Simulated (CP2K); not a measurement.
System: Ge, space group Cmcm (No. 63).

Structure:
```xyz
2
Lattice="2.9911 0.0000 0.0000 -1.5105 2.5817 0.0000 0.0000 0.0000 4.7276" Properties=species:S:1:pos:R:3 pbc="T T T"
Ge   -0.0095    1.7208    1.1819
Ge    1.4901    0.8609    3.5457
```

Calculation (CP2K 2026.2): DFT in Gaussian orbitals with a plane-wave density, no spin polarisation; energies at scaled volumes of the given cell, shape and fractions fixed, counted from the fit's minimum, third-order Birch-Murnaghan fit. Level: PBEsol.

- k mesh: 10×10×6
- occupations: Fermi–Dirac
- smearing width: 0.05 eV
- potentials: GTH PBE with UZH TZVP basis
- density cutoff: 6123 eV
- program settings: ngrids 4, basis sets Ge TZVP-MOLOPT-PBE-GTH-q4, cutoff ry 450 Ry, rel cutoff ry 60 Ry

What does the calculation give for the energy against volume? The volume takes the values 17.16, 17.52, 17.89, 18.25, 18.62, 18.98, 19.35 Å³/atom.

A third-order Birch–Murnaghan fit gives V0 = 19.19 Å³/atom, B0 = 72.8 GPa and B′ = 4.2. The energy falls from 59.07 meV/atom at volume 17.16 Å³/atom to 0.31 meV/atom at 19.35 Å³/atom.

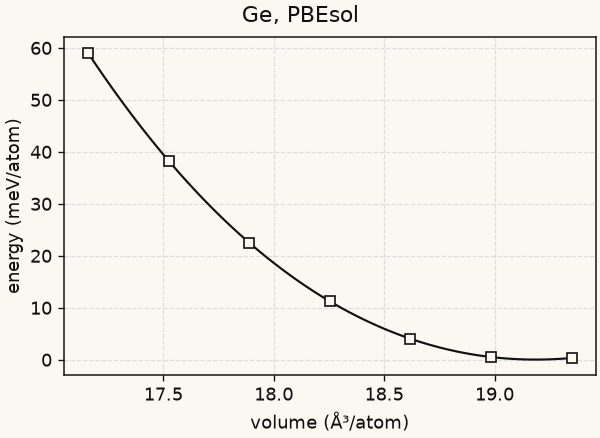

Limits of the calculation: shape and atomic fractions are frozen while scaling, which makes layered, chain and framework solids too stiff.

Time and hardware: the PBEsol equation of state behind this (2 atoms in its input) took 1.9 min of wall time on one thread of Arm Neoverse V1. The host was shared, so the time is rough.
